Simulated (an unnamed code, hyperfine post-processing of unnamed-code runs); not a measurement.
# Li2MnF5: isotropic lines and sites in a paramagnetic 7Li spectrum

Calculated values: DFT, PBEsol+U, plane-wave PAW, default files (PAW set soft_2), collinear spin, scalar-relativistic (unnamed code), contact and point-dipole shifts scaled to 330 K with Θ = 0 K (a pure Curie law); spin-only moments, above the ordering temperature.

```xyz
16
Lattice="5.0080 -2.4740 0.0000 5.0080 2.4740 0.0000 -2.7978 0.0000 6.8593" Properties=species:S:1:pos:R:3 pbc="T T T"
Mn   -1.3989    0.0000    3.4297
Mn    0.0000    0.0000    0.0000
F     4.6041    0.9381    3.1202
F     4.0129    0.9381    0.3095
F     2.6140   -0.9381    3.7392
F     3.2052   -0.9381    6.5498
F    -0.0229    0.7520    4.4428
F     5.8421    0.7520    5.8462
F     7.2410   -0.7520    2.4165
F     1.3761   -0.7520    1.0131
F     2.9096    1.3999    5.1445
F     4.3085   -1.3999    1.7148
Li    4.2898   -0.0445    5.1246
Li    1.5295   -0.0445    5.1644
Li    2.9284    0.0445    1.7347
Li    5.6887    0.0445    1.6950
```

7Li MAS at 11.7 T (193.6 MHz), 40 kHz, 330 K; contact and dipolar shift alone, no orbital or quadrupolar part; lines under 1.5 % of the strongest are left out. NMR lines, with heights relative to the strongest:

```csv
position (ppm),intensity
-537.6,3.4
-331.0,17
-124.4,44
82.2,94
288.8,89
495.4,100
702.0,43
908.6,16
1115.2,3.2
```

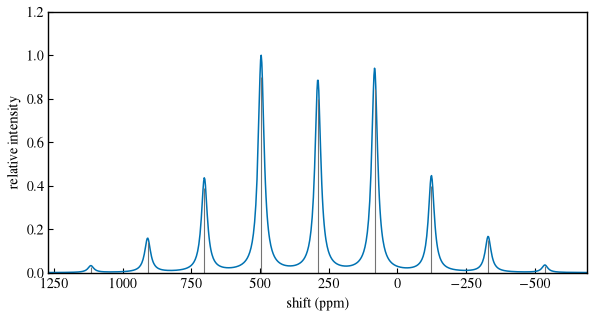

The NMR spectrum, broadened with Lorentzians of width 26 ppm; bars mark the lines.

**Question.** Which lines are isotropic ones rather than spinning sidebands, and which Li atoms give them?

Sidebands are spaced by 207 ppm (the spinning rate over the resonance of 193.6 MHz). An isotropic line need not be the tallest: it is the area-weighted centre of its own family of sidebands, and the one that stays put when the rate is changed. Isotropic shifts: 289 ppm for atom 13 and the 3 atoms equivalent to it (5 Mn through links of 92 to 98° (3), 106° (1), 127 to 130° (2) and 141° (1)), reduced anisotropy -624 ppm.

Cost of the run (unnamed code, SCF and fields at the nuclei, PBEsol+U, spin-polarised, Li2MnF5, 16 atoms, k-mesh 6×6×4, cutoff 420 eV): 28 s of wall time on 4 threads of Arm Neoverse V2, shared host.

[Logs are printed without paths, hosts, clocks, repeated set-up lines and the standing remarks that a program may print on its own settings, such as how far it seeks lower states.]

[Hosts, paths, dates, database ids (printed as entryN), source tags and the programs' standing remarks are cut or masked in the printed files.]
